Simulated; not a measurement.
**Mg4O: geometry relaxation (part 3 of 4)**

The same run, continued: Mg4O (slab, 15 atoms in the cell); DFT PBE+D3(BJ), scalar-relativistic, plane waves, PAW, no spin polarisation; cutoff 420 eV, 3×4×1 k-mesh, Gaussian smearing of 0.1 eV. The structure derives from an entry of the Crystallography Open Database. The input holds or restrains some coordinates. It belongs to a series of runs on one base structure; here: 1 O3 a cell, flat, over a bridge Mg-Mg site.

Geometry of the input (Å; fractional positions):
```
6.2975  0.0000  0.0000
0.0000  5.0546  0.0000
0.0000  0.0000  24.3628
Mg 0.5000  0.7500  0.3284
Mg 0.0000  0.7500  0.3284
Mg 0.7500  0.2500  0.3657
Mg 0.2500  0.2500  0.3657
Mg 0.7500  0.7500  0.4403
Mg 0.2500  0.7500  0.4403
Mg 0.0000  0.2500  0.4745
Mg 0.5000  0.2500  0.4745
Mg 0.0000  0.7500  0.5538
Mg 0.5000  0.7500  0.5538
Mg 0.2500  0.2500  0.5849
Mg 0.7500  0.2500  0.5849
O  -0.1250  0.0000  0.6892
O  0.0090  0.2110  0.6892
O  0.2030  0.1755  0.6892
```

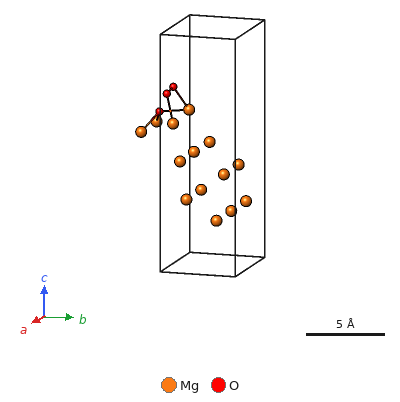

Fig. 1: The geometry at step 13 of the log (ball-and-stick view of the cell of the calculation, with the vacuum cut short, seen slightly off an axis).

## Trajectory as extended XYZ, continued
```
15
Lattice="6.2975 0.0000 0.0000 0.0000 5.0546 0.0000 0.0000 0.0000 24.3628" Properties=species:S:1:pos:R:3:forces:R:3 step=3 energy=-24781.43204
Mg    3.1488    3.7909    8.0000    0.0021   0.0462   0.0484
Mg    0.0000    3.7909    8.0000   -0.0003   0.0414   0.0447
Mg    4.7231    1.2636    8.9090    0.0092  -0.0395  -0.1631
Mg    1.5744    1.2636    8.9090   -0.0091  -0.0504  -0.1790
Mg    4.7231    3.7909   10.7269    0.0224  -0.0017   0.1323
Mg    1.5744    3.7909   10.7269   -0.0169  -0.0006   0.1329
Mg   -0.0044    1.2575   11.6151   -0.0080  -0.0023   0.1323
Mg    3.1573    1.2566   11.5959    0.0177  -0.0183   0.1097
Mg   -0.0056    3.7730   13.5384   -0.0266  -0.0166   0.1075
Mg    3.1548    3.7698   13.4975    0.0135  -0.0825  -0.0443
Mg    1.5944    1.2550   14.4049   -0.0384  -0.1146   0.9641
Mg    4.7292    1.2209   14.4387    0.1581  -0.3027   0.9168
O    -0.8185    0.0868   16.4120   -0.2478   0.4414  -1.2845
O     0.0341    1.0970   16.8768   -1.1893   0.1820   0.2936
O     1.2943    0.8700   16.5702    1.3159  -0.0840  -1.2127
15
Lattice="6.2975 0.0000 0.0000 0.0000 5.0546 0.0000 0.0000 0.0000 24.3628" Properties=species:S:1:pos:R:3:forces:R:3 step=5 energy=-24782.20000
Mg    3.1488    3.7909    8.0000    0.0072   0.0276   0.0146
Mg    0.0000    3.7909    8.0000   -0.0043   0.0325  -0.0121
Mg    4.7231    1.2636    8.9090    0.0122  -0.0243  -0.1256
Mg    1.5744    1.2636    8.9090   -0.0085  -0.0440  -0.1242
Mg    4.7231    3.7909   10.7269    0.0250  -0.0280   0.1526
Mg    1.5744    3.7909   10.7269   -0.0168  -0.0171   0.1571
Mg   -0.0036    1.2575   11.6757    0.0111   0.0121   0.1487
Mg    3.1603    1.2485   11.6454   -0.0006  -0.0115   0.1394
Mg   -0.0136    3.7760   13.5953   -0.0266   0.0025   0.1475
Mg    3.1540    3.7478   13.4984   -0.0144  -0.0586   0.0126
Mg    1.5947    1.2455   14.5511    0.1321   0.0707  -0.1612
Mg    4.7402    1.2086   14.6186   -0.4767   0.6127  -0.3124
O    -0.8437    0.1707   16.0359    0.3227  -0.5119  -0.1612
O     0.0160    1.0517   16.8236   -0.0034  -0.0677  -0.0292
O     1.3263    0.8974   16.4261    0.0458   0.0035   0.1497
15
Lattice="6.2975 0.0000 0.0000 0.0000 5.0546 0.0000 0.0000 0.0000 24.3628" Properties=species:S:1:pos:R:3:forces:R:3 step=6 energy=-24782.41409
Mg    3.1488    3.7909    8.0000    0.0169   0.0231   0.0150
Mg    0.0000    3.7909    8.0000   -0.0120   0.0325  -0.0239
Mg    4.7231    1.2636    8.9090    0.0140  -0.0268  -0.0951
Mg    1.5744    1.2636    8.9090   -0.0091  -0.0397  -0.0790
Mg    4.7231    3.7909   10.7269    0.0321  -0.0214   0.1947
Mg    1.5744    3.7909   10.7269   -0.0349  -0.0117   0.1923
Mg   -0.0022    1.2656   11.7219    0.0133   0.0315   0.0550
Mg    3.1587    1.2482   11.6761   -0.0051  -0.0140   0.0398
Mg   -0.0272    3.8005   13.6475   -0.0607   0.1790   0.3118
Mg    3.1413    3.7555   13.4985   -0.0258   0.0180   0.0027
Mg    1.6296    1.2685   14.5469   -0.1397   0.0392  -0.0657
Mg    4.6566    1.3045   14.5922    0.0274   0.1686   0.1664
O    -0.7762    0.1040   15.8657    0.1159  -0.2753  -0.7026
O     0.0047    0.9665   16.7771    0.2782  -0.1612  -0.1931
O     1.3439    0.9134   16.4208   -0.2028   0.0595   0.1819
15
Lattice="6.2975 0.0000 0.0000 0.0000 5.0546 0.0000 0.0000 0.0000 24.3628" Properties=species:S:1:pos:R:3:forces:R:3 step=7 energy=-24782.65007
Mg    3.1488    3.7909    8.0000    0.0256   0.0237   0.0092
Mg    0.0000    3.7909    8.0000   -0.0186   0.0322  -0.0376
Mg    4.7231    1.2636    8.9090    0.0163  -0.0303  -0.0826
Mg    1.5744    1.2636    8.9090   -0.0087  -0.0362  -0.0543
Mg    4.7231    3.7909   10.7269    0.0260  -0.0125   0.2330
Mg    1.5744    3.7909   10.7269   -0.0378  -0.0018   0.2190
Mg   -0.0011    1.2778   11.7465    0.0076   0.0556   0.0255
Mg    3.1577    1.2475   11.6941   -0.0032  -0.0076   0.0048
Mg   -0.0431    3.8432   13.7189   -0.0754   0.2501   0.4466
Mg    3.1308    3.7641   13.5025   -0.0401   0.0472  -0.0006
Mg    1.6147    1.2859   14.5449   -0.1435   0.0646  -0.0734
Mg    4.6364    1.3647   14.6066    0.0796   0.0657   0.2244
O    -0.7102    0.0413   15.6939    0.0222  -0.3418  -0.8828
O    -0.0031    0.8770   16.7377    0.5130  -0.1673  -0.3180
O     1.3490    0.9336   16.4171   -0.3612   0.0595   0.2871
15
Lattice="6.2975 0.0000 0.0000 0.0000 5.0546 0.0000 0.0000 0.0000 24.3628" Properties=species:S:1:pos:R:3:forces:R:3 step=8 energy=-24782.92152
Mg    3.1488    3.7909    8.0000    0.0321   0.0271   0.0045
Mg    0.0000    3.7909    8.0000   -0.0231   0.0327  -0.0434
Mg    4.7231    1.2636    8.9090    0.0217  -0.0332  -0.0752
Mg    1.5744    1.2636    8.9090   -0.0093  -0.0344  -0.0411
Mg    4.7231    3.7909   10.7269    0.0198   0.0000   0.2694
Mg    1.5744    3.7909   10.7269   -0.0380   0.0129   0.2348
Mg   -0.0006    1.2934   11.7651   -0.0037   0.0743   0.0078
Mg    3.1569    1.2476   11.7054    0.0039   0.0026  -0.0114
Mg   -0.0564    3.8939   13.8031   -0.0263   0.1190   0.3270
Mg    3.1199    3.7753   13.5057   -0.0486   0.0477  -0.0089
Mg    1.5939    1.3048   14.5386   -0.0693   0.1170  -0.0725
Mg    4.6275    1.4091   14.6302    0.0940  -0.0249   0.2284
O    -0.6518   -0.0191   15.5179   -0.1364  -0.3668  -0.9519
O    -0.0002    0.7843   16.6812    0.4494   0.0290  -0.0839
O     1.3430    0.9490   16.4153   -0.2637  -0.0036   0.2143
15
Lattice="6.2975 0.0000 0.0000 0.0000 5.0546 0.0000 0.0000 0.0000 24.3628" Properties=species:S:1:pos:R:3:forces:R:3 step=9 energy=-24783.07215
Mg    3.1488    3.7909    8.0000    0.0264   0.0279   0.0070
Mg    0.0000    3.7909    8.0000   -0.0160   0.0294  -0.0350
Mg    4.7231    1.2636    8.9090    0.0291  -0.0298  -0.0623
Mg    1.5744    1.2636    8.9090   -0.0097  -0.0299  -0.0385
Mg    4.7231    3.7909   10.7269    0.0237   0.0173   0.2898
Mg    1.5744    3.7909   10.7269   -0.0432   0.0327   0.2300
Mg   -0.0018    1.3127   11.7755   -0.0159   0.0622  -0.0132
Mg    3.1585    1.2505   11.7085    0.0108   0.0148  -0.0176
Mg   -0.0547    3.9014   13.8578    0.2649  -0.4115  -0.5339
Mg    3.1095    3.7885   13.5025   -0.0157   0.0485   0.0088
Mg    1.5893    1.3442   14.5329   -0.0758   0.0778  -0.0287
Mg    4.6183    1.4290   14.6637    0.1687  -0.1214   0.2293
O    -0.6347   -0.0837   15.3349   -0.5386   0.0631  -0.3293
O     0.0107    0.7345   16.6247    0.4238   0.3057   0.1423
O     1.3359    0.9473   16.4179   -0.2299  -0.0868   0.1500
15
Lattice="6.2975 0.0000 0.0000 0.0000 5.0546 0.0000 0.0000 0.0000 24.3628" Properties=species:S:1:pos:R:3:forces:R:3 step=10 energy=-24783.25655
Mg    3.1488    3.7909    8.0000    0.0067   0.0164   0.0132
Mg    0.0000    3.7909    8.0000    0.0022   0.0203  -0.0245
Mg    4.7231    1.2636    8.9090    0.0240  -0.0246  -0.0564
Mg    1.5744    1.2636    8.9090    0.0002  -0.0151  -0.0470
Mg    4.7231    3.7909   10.7269    0.0219   0.0350   0.2557
Mg    1.5744    3.7909   10.7269   -0.0333   0.0495   0.1903
Mg   -0.0053    1.3234   11.7567   -0.0261   0.0205  -0.0659
Mg    3.1612    1.2603   11.7079    0.0046   0.0253  -0.0186
Mg   -0.0160    3.8353   13.7183    0.1893  -0.1404  -0.4101
Mg    3.1171    3.8084   13.4972    0.0873   0.0436   0.0898
Mg    1.5717    1.3809   14.5205   -0.0773  -0.0654  -0.0147
Mg    4.6219    1.4372   14.6804    0.2482  -0.2136   0.2879
O    -0.6633   -0.1475   15.1532   -0.6889  -0.1446  -0.6912
O     0.0092    0.7003   16.5642   -0.0445   0.4652   0.3797
O     1.3097    0.9142   16.4003    0.2861  -0.0717   0.1120
15
Lattice="6.2975 0.0000 0.0000 0.0000 5.0546 0.0000 0.0000 0.0000 24.3628" Properties=species:S:1:pos:R:3:forces:R:3 step=11 energy=-24783.55933
Mg    3.1488    3.7909    8.0000   -0.0124   0.0200  -0.0113
Mg    0.0000    3.7909    8.0000    0.0180   0.0130  -0.0480
Mg    4.7231    1.2636    8.9090    0.0239  -0.0172  -0.0581
Mg    1.5744    1.2636    8.9090    0.0034  -0.0050  -0.0602
Mg    4.7231    3.7909   10.7269   -0.0020   0.0427   0.2211
Mg    1.5744    3.7909   10.7269    0.0017   0.0619   0.1759
Mg   -0.0096    1.3302   11.7438   -0.0347   0.0108  -0.0625
Mg    3.1633    1.2655   11.7141   -0.0020   0.0376  -0.0086
Mg    0.0079    3.8250   13.6387    0.3735  -0.3742  -0.6561
Mg    3.1376    3.8140   13.5145    0.2421   0.0770   0.2054
Mg    1.5665    1.3718   14.5246   -0.2043  -0.1122   0.1609
Mg    4.6313    1.4452   14.7170    0.4558  -0.3748   0.5042
O    -0.7374   -0.2195   14.9879   -1.1508   0.0217  -0.6887
O     0.0091    0.7371   16.5794    0.3628   0.7333   0.2305
O     1.3220    0.8999   16.4254   -0.0751  -0.1343   0.0946
15
Lattice="6.2975 0.0000 0.0000 0.0000 5.0546 0.0000 0.0000 0.0000 24.3628" Properties=species:S:1:pos:R:3:forces:R:3 step=13 energy=-24784.48949
Mg    3.1488    3.7909    8.0000   -0.0081   0.0138  -0.0477
Mg    0.0000    3.7909    8.0000    0.0107   0.0066  -0.0907
Mg    4.7231    1.2636    8.9090    0.0120  -0.0022  -0.0670
Mg    1.5744    1.2636    8.9090    0.0104  -0.0001  -0.0639
Mg    4.7231    3.7909   10.7269   -0.0283   0.0518   0.1516
Mg    1.5744    3.7909   10.7269    0.0664   0.0906   0.1769
Mg   -0.0168    1.3303   11.7342   -0.0460  -0.0514  -0.0441
Mg    3.1649    1.2775   11.7338   -0.0218   0.0657   0.0383
Mg    0.0735    3.7907   13.5328    0.5582  -0.3541  -0.5407
Mg    3.2215    3.8347   13.5793    0.7436   0.2487   0.4834
Mg    1.5481    1.3586   14.5468   -0.1017  -0.0669   0.2391
Mg    4.6963    1.4394   14.8264    0.6751  -0.5037   0.7739
O    -0.9706   -0.3648   14.7171   -1.8111  -0.0544  -0.5835
O    -0.0003    0.8811   16.6189    0.4874   0.7087  -0.4251
O     1.3488    0.8694   16.4424   -0.5400  -0.1517  -0.0016
15
Lattice="6.2975 0.0000 0.0000 0.0000 5.0546 0.0000 0.0000 0.0000 24.3628" Properties=species:S:1:pos:R:3:forces:R:3 step=14 energy=-24785.15093
Mg    3.1488    3.7909    8.0000   -0.0035   0.0132  -0.0549
Mg    0.0000    3.7909    8.0000    0.0061   0.0076  -0.0970
Mg    4.7231    1.2636    8.9090    0.0055  -0.0017  -0.0696
Mg    1.5744    1.2636    8.9090    0.0130  -0.0002  -0.0590
Mg    4.7231    3.7909   10.7269   -0.0247   0.0544   0.1238
Mg    1.5744    3.7909   10.7269    0.0902   0.1089   0.1850
Mg   -0.0205    1.3277   11.7313   -0.0404  -0.0753  -0.0292
Mg    3.1655    1.2866   11.7433   -0.0320   0.0787   0.0606
Mg    0.1134    3.7786   13.5047    0.1946   0.0274  -0.0262
Mg    3.2941    3.8579   13.6257    0.8864   0.2964   0.5761
Mg    1.5488    1.3596   14.5569    0.0537   0.0335   0.1752
Mg    4.7497    1.4218   14.9023    0.7236  -0.5287   0.7754
O    -1.1260   -0.4306   14.6152   -1.6338  -0.4928  -0.9134
O    -0.0142    0.9441   16.5854    0.0747   0.6599  -0.5523
O     1.3427    0.8486   16.4315   -0.3082  -0.1825  -0.0960
15
Lattice="6.2975 0.0000 0.0000 0.0000 5.0546 0.0000 0.0000 0.0000 24.3628" Properties=species:S:1:pos:R:3:forces:R:3 step=15 energy=-24785.76624
Mg    3.1488    3.7909    8.0000    0.0015   0.0141  -0.0419
Mg    0.0000    3.7909    8.0000    0.0012   0.0077  -0.0902
Mg    4.7231    1.2636    8.9090   -0.0037  -0.0072  -0.0737
Mg    1.5744    1.2636    8.9090    0.0214   0.0009  -0.0498
Mg    4.7231    3.7909   10.7269   -0.0246   0.0490   0.0969
Mg    1.5744    3.7909   10.7269    0.1001   0.1172   0.1987
Mg   -0.0243    1.3222   11.7293   -0.0136  -0.0861  -0.0334
Mg    3.1678    1.2888   11.7467   -0.0313   0.0567   0.0426
Mg    0.1276    3.7694   13.4977    0.0731   0.1933   0.1317
Mg    3.3246    3.8397   13.6474    0.5963   0.1970   0.3982
Mg    1.5903    1.3902   14.5348    0.0443  -0.0069   0.2340
Mg    4.7933    1.3512   14.9458    0.7280  -0.6760   0.6378
O    -1.2660   -0.5437   14.5279   -1.2473  -0.2217  -0.6546
O    -0.0625    1.0513   16.4871    0.2375   0.5201  -0.5916
O     1.3050    0.8000   16.3657   -0.4779  -0.1594  -0.2048
15
Lattice="6.2975 0.0000 0.0000 0.0000 5.0546 0.0000 0.0000 0.0000 24.3628" Properties=species:S:1:pos:R:3:forces:R:3 step=16 energy=-24786.06448
Mg    3.1488    3.7909    8.0000    0.0123   0.0172  -0.0264
Mg    0.0000    3.7909    8.0000   -0.0106   0.0148  -0.0772
Mg    4.7231    1.2636    8.9090   -0.0101  -0.0192  -0.0811
Mg    1.5744    1.2636    8.9090    0.0260   0.0015  -0.0370
Mg    4.7231    3.7909   10.7269   -0.0175   0.0562   0.0862
Mg    1.5744    3.7909   10.7269    0.0936   0.1314   0.2302
Mg   -0.0261    1.3198   11.7327    0.0244  -0.0615  -0.0192
Mg    3.1688    1.2971   11.7592   -0.0384   0.0338   0.0176
Mg    0.1375    3.7920   13.5115   -0.1882   0.2543   0.3258
Mg    3.3635    3.8403   13.6824   -1.4557  -0.6297  -0.6545
Mg    1.6276    1.4091   14.5384    0.0453   0.0871   0.1494
Mg    4.8829    1.2605   15.0268   -0.1351  -0.6438  -0.1097
O    -1.4228   -0.6270   14.4478    1.2249   0.6285   0.4180
O    -0.0844    1.1571   16.3964    0.8212   0.4485  -0.0949
O     1.2735    0.7402   16.3036   -0.3890  -0.3202  -0.1269
15
Lattice="6.2975 0.0000 0.0000 0.0000 5.0546 0.0000 0.0000 0.0000 24.3628" Properties=species:S:1:pos:R:3:forces:R:3 step=17 energy=-24786.36735
Mg    3.1488    3.7909    8.0000    0.0059   0.0257  -0.0208
Mg    0.0000    3.7909    8.0000   -0.0055   0.0287  -0.0686
Mg    4.7231    1.2636    8.9090   -0.0169  -0.0354  -0.0828
Mg    1.5744    1.2636    8.9090    0.0326  -0.0050  -0.0367
Mg    4.7231    3.7909   10.7269   -0.0306   0.0507   0.1125
Mg    1.5744    3.7909   10.7269    0.0659   0.1286   0.2753
Mg   -0.0240    1.3258   11.7468    0.0448  -0.0465  -0.0244
Mg    3.1649    1.2897   11.7517   -0.0204  -0.0068  -0.0472
Mg    0.1034    3.8213   13.5872    0.8509  -0.2428  -0.2256
Mg    3.2436    3.7924   13.6451   -0.1496  -0.1102  -0.1666
Mg    1.6972    1.4266   14.5215   -0.3294   0.0376   0.3704
Mg    4.8434    1.1980   15.0713    0.1083  -0.7206  -0.0930
O    -1.4361   -0.6661   14.3729   -0.8363   0.8399   0.6945
O     0.0277    1.2545   16.3106    0.3131   0.6275  -0.4272
O     1.2787    0.5787   16.1998   -0.0260  -0.5744  -0.2602
15
Lattice="6.2975 0.0000 0.0000 0.0000 5.0546 0.0000 0.0000 0.0000 24.3628" Properties=species:S:1:pos:R:3:forces:R:3 step=19 energy=-24787.12621
Mg    3.1488    3.7909    8.0000   -0.0010   0.0329  -0.0277
Mg    0.0000    3.7909    8.0000   -0.0005   0.0397  -0.0486
Mg    4.7231    1.2636    8.9090   -0.0126  -0.0461  -0.0894
Mg    1.5744    1.2636    8.9090    0.0318  -0.0071  -0.0483
Mg    4.7231    3.7909   10.7269   -0.0179   0.0286   0.1466
Mg    1.5744    3.7909   10.7269    0.0456   0.1244   0.3170
Mg   -0.0105    1.3204   11.7551    0.0106   0.0035   0.0123
Mg    3.1548    1.2802   11.7432   -0.0216  -0.0252   0.0069
Mg    0.1376    3.8476   13.7110    0.1413   0.0628   0.2111
Mg    3.2065    3.7613   13.5975    0.0893  -0.0600  -0.0825
Mg    1.6586    1.4649   14.6007    0.0462   0.1293   0.2083
Mg    4.8333    1.0906   15.1277    0.1263   0.0272   0.1926
O    -1.5173   -0.6559   14.4039   -0.2160  -0.0418   0.1526
O     0.2195    1.4824   16.0611    0.4234  -0.1452  -0.5627
O     1.1792    0.2790   16.0221   -0.6443  -0.1245  -0.3894
15
Lattice="6.2975 0.0000 0.0000 0.0000 5.0546 0.0000 0.0000 0.0000 24.3628" Properties=species:S:1:pos:R:3:forces:R:3 step=20 energy=-24787.35879
Mg    3.1488    3.7909    8.0000   -0.0102   0.0422  -0.0393
Mg    0.0000    3.7909    8.0000    0.0085   0.0439  -0.0539
Mg    4.7231    1.2636    8.9090   -0.0159  -0.0538  -0.0888
Mg    1.5744    1.2636    8.9090    0.0374  -0.0109  -0.0538
Mg    4.7231    3.7909   10.7269   -0.0166   0.0223   0.1600
Mg    1.5744    3.7909   10.7269    0.0494   0.1256   0.3468
Mg   -0.0066    1.3245   11.7650    0.0005   0.0160   0.0203
Mg    3.1517    1.2733   11.7440   -0.0124  -0.0319  -0.0051
Mg    0.1599    3.8719   13.7776   -0.0254   0.2666   0.4378
Mg    3.2240    3.7468   13.5778    0.1717  -0.0028  -0.0486
Mg    1.7001    1.4952   14.6252    0.3684  -0.0634  -0.0338
Mg    4.8297    1.0926   15.1491   -0.0201   0.0210   0.0044
O    -1.5359   -0.6619   14.4507   -0.1216  -0.1378  -0.0063
O     0.2590    1.4915   15.9506   -0.1031   0.0256  -0.0540
O     1.0626    0.1835   15.8912   -0.3122  -0.2631  -0.5875
15
Lattice="6.2975 0.0000 0.0000 0.0000 5.0546 0.0000 0.0000 0.0000 24.3628" Properties=species:S:1:pos:R:3:forces:R:3 step=21 energy=-24787.60745
Mg    3.1488    3.7909    8.0000   -0.0167   0.0523  -0.0505
Mg    0.0000    3.7909    8.0000    0.0150   0.0473  -0.0595
Mg    4.7231    1.2636    8.9090   -0.0169  -0.0621  -0.0908
Mg    1.5744    1.2636    8.9090    0.0404  -0.0128  -0.0598
Mg    4.7231    3.7909   10.7269   -0.0136   0.0194   0.1570
Mg    1.5744    3.7909   10.7269    0.0534   0.1276   0.3844
Mg   -0.0047    1.3334   11.7769   -0.0004   0.0300   0.0299
Mg    3.1504    1.2643   11.7383   -0.0042  -0.0250  -0.0251
Mg    0.1750    3.9308   13.8894    0.1356   0.2534   0.5614
Mg    3.2544    3.7356   13.5482    0.0172  -0.0747  -0.1250
Mg    1.7654    1.4951   14.6319    0.1754  -0.0920   0.0671
Mg    4.8094    1.0993   15.1411   -0.0541   0.0784  -0.0489
O    -1.5627   -0.6687   14.4805   -0.1354  -0.0907   0.0314
O     0.2594    1.4773   15.8903    0.0123  -0.1903  -0.1004
O     0.9783    0.0952   15.7378   -0.2117  -0.0603  -0.6722
15
Lattice="6.2975 0.0000 0.0000 0.0000 5.0546 0.0000 0.0000 0.0000 24.3628" Properties=species:S:1:pos:R:3:forces:R:3 step=22 energy=-24787.79752
Mg    3.1488    3.7909    8.0000   -0.0290   0.0661  -0.0689
Mg    0.0000    3.7909    8.0000    0.0274   0.0526  -0.0714
Mg    4.7231    1.2636    8.9090   -0.0175  -0.0743  -0.0931
Mg    1.5744    1.2636    8.9090    0.0415  -0.0152  -0.0706
Mg    4.7231    3.7909   10.7269   -0.0154   0.0138   0.1437
Mg    1.5744    3.7909   10.7269    0.0586   0.1280   0.3968
Mg   -0.0036    1.3449   11.7923    0.0005   0.0179   0.0401
Mg    3.1492    1.2549   11.7257    0.0023  -0.0331  -0.0384
Mg    0.2105    3.9873   14.0575   -0.3674  -0.1915  -0.0245
Mg    3.2624    3.7082   13.5012    0.1094  -0.0141  -0.0611
Mg    1.8128    1.5007   14.6382    0.1495  -0.0281   0.0222
Mg    4.7865    1.1144   15.1166   -0.1334   0.0865  -0.1269
O    -1.6041   -0.6763   14.5014   -0.0438  -0.0871  -0.0342
O     0.2622    1.4334   15.8359   -0.1405  -0.0561  -0.0408
O     0.9241    0.0327   15.5611    0.3584   0.1334   0.0269
```

Timing: the PBE+D3(BJ) relaxation behind this (15 atoms in its input) took 9.6 min of wall time on 4 threads of Arm Neoverse V1, with a peak memory of 1.6 GiB. The command was `dft run input.yaml --threads 4 --pin off --max-ram 10240MiB --backend cpu --events-out ev --progress --plain --runs-dir out`. The host was shared with other jobs. The program was a development build.
